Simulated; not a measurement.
# LiCNO: Seebeck coefficient against doping

LiCNO, trigonal, space group R3m (No. 160), with a = 3.236 Å and c = 14.249 Å. The bands were computed in the unnamed code with PBEsol on 18 × 18 × 18 k-points. The Boltzmann equation is solved for rigid bands with a constant relaxation time τ. The cell was relaxed with the same functional.

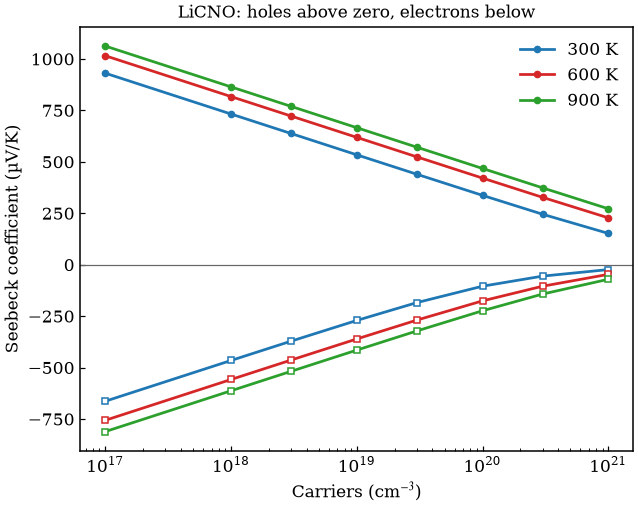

At 300 K and 10²⁰ carriers per cm³, S is 337 µV/K for holes and −105 µV/K for electrons. The larger value goes with the band edge that holds more states: the density-of-states masses at 300 K are 7.4 m_e for holes and 0.81 m_e for electrons, all valleys counted. Between 10¹⁸ and 10¹⁹ cm⁻³ |S| of electrons falls by 195 µV/K, close to (k_B/e) ln 10 = 198 µV/K, the step per tenfold doping when carriers are few enough for Boltzmann statistics. From 10²⁰ to 10²¹ cm⁻³ |S| of electrons falls by only 81 µV/K; at the heavier doping the Fermi level lies 0.38 eV inside the band. Heating from 300 to 900 K raises |S| at every doping shown. A crystal with so wide a gap can hardly be doped like this; the curves show what its bands alone would give. The run says nothing on whether this crystal structure is the stable one.

Measured cost of this study's runs, whether or not they are used above (unnamed code, PBEsol, LiCNO, 4 atoms, cutoff 420 eV), all on 2 threads of Arm Neoverse V2, shared host:

| run | k-mesh | dense mesh | runs | wall time |
| --- | --- | --- | --- | --- |
| SCF | 6×6×6 | – | 1 | 1.1 s |
| cell relaxation | 9×9×9 | – | 3 | 8.5 to 30 s each |
| SCF | 9×9×9 | – | 1 | 2.4 s |
| SCF, dense-mesh levels and bands, from a saved state | 9×9×9 | 18×18×18 | 1 | 18 s |
| SCF and states at listed k-points, from a saved state | 9×9×9 | – | 3 | 4.2 to 10 s each |
